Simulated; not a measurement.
# Structure of Y₅O₄F₇

Y₅O₄F₇, orthorhombic, space group Aea2 (No. 41), with a = 10.774 Å, b = 27.497 Å and c = 5.515 Å. The picture shows the structure after relaxing cell and atoms with PBEsol.

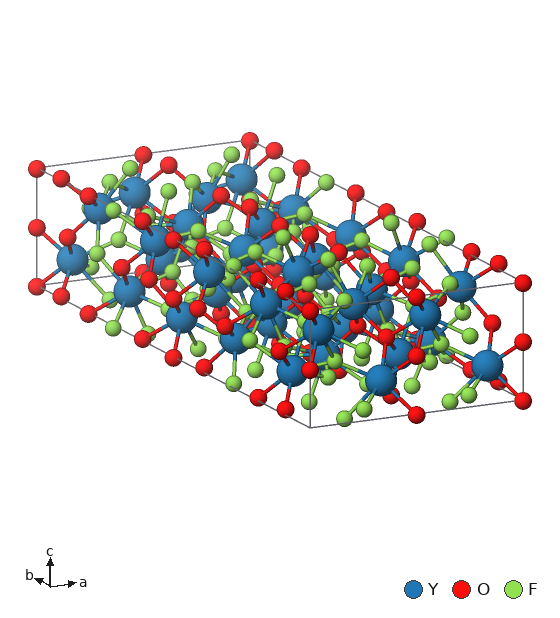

The frame is the conventional cell. Atoms beyond the cell are drawn where they complete the neighbours of those inside.

Of the 40 Y atoms in the cell, 16 have four O and three F neighbours, 2.19–2.52 Å away. 8 have six F and two O neighbours, 2.23–2.37 Å away. The other 16 have four F and three O neighbours, 2.15–2.40 Å away. Each O is bound to four Y. The bonds link all atoms into one three-dimensional net.

The conventional cell holds 8 formula units in 1634.0 Å³, which makes a density of 5.22 g/cm³. The structure is taken as given: this run doesn't tell whether it is the form that the compound takes at room conditions.

Run time: 15 min on 4 threads of AMD EPYC 9R45 (Zen 5), shared host (cell relaxation, PBEsol, Y5O4F7, 64 atoms, k-mesh 3×5×5, cutoff 420 eV).
